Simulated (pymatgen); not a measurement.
# NiSeS: X-ray and neutron lines compared

NiSeS (space group P2₁3, No. 198); a = 5.789 Å (computed by DFT). Both patterns were computed from this one structure by kinematic theory, for Cu Kα radiation (1.5418 Å) and neutrons of 1.1545 Å (nuclear scattering alone). The axis d doesn’t depend on the wavelength, so lines of the same planes stand at the same place.

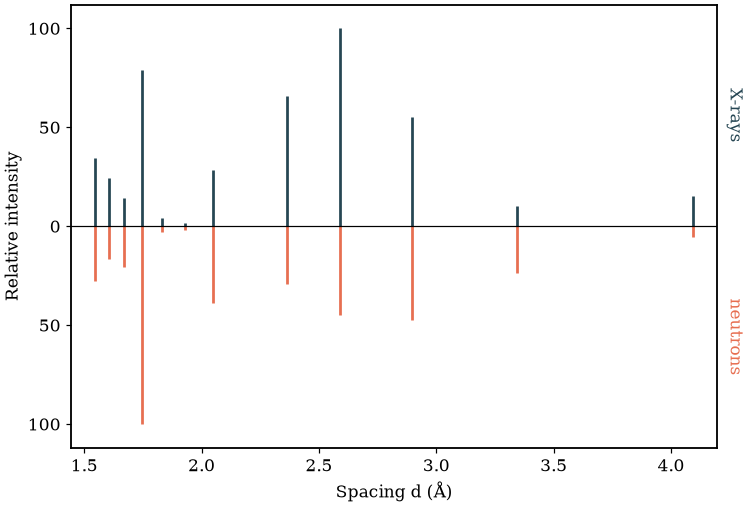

In the range that both cover, (210) (d = 2.589 Å) is the strongest line with X-rays and (311) (d = 1.746 Å) with neutrons. (210) goes from 100 % with X-rays to 45 % with neutrons. X-rays scatter from electrons, so Se with 34 of them outweighs S with 16, and the atoms' scattering falls off towards small d. Neutrons scatter from nuclei, without such a fall-off, and with scattering lengths that have nothing to do with the number of electrons: 8.0 fm for Se, 10.3 fm for Ni and 2.8 fm for S. The X-ray pattern was computed with B factors of 0.3 to 0.4 Å², the neutron pattern with a B factor of 0.4 Å². Both patterns are scaled to their strongest line in the range shown; lines under about 0.5 % are missing. The run says nothing on whether this crystal structure is the stable one.

Wall times of the underlying runs (pymatgen, NiSeS), all on 1 thread of Arm Neoverse V2, shared host:

| run | wall time |
| --- | --- |
| X-ray powder pattern | 1.2 s |
| neutron powder pattern | 1.2 s |
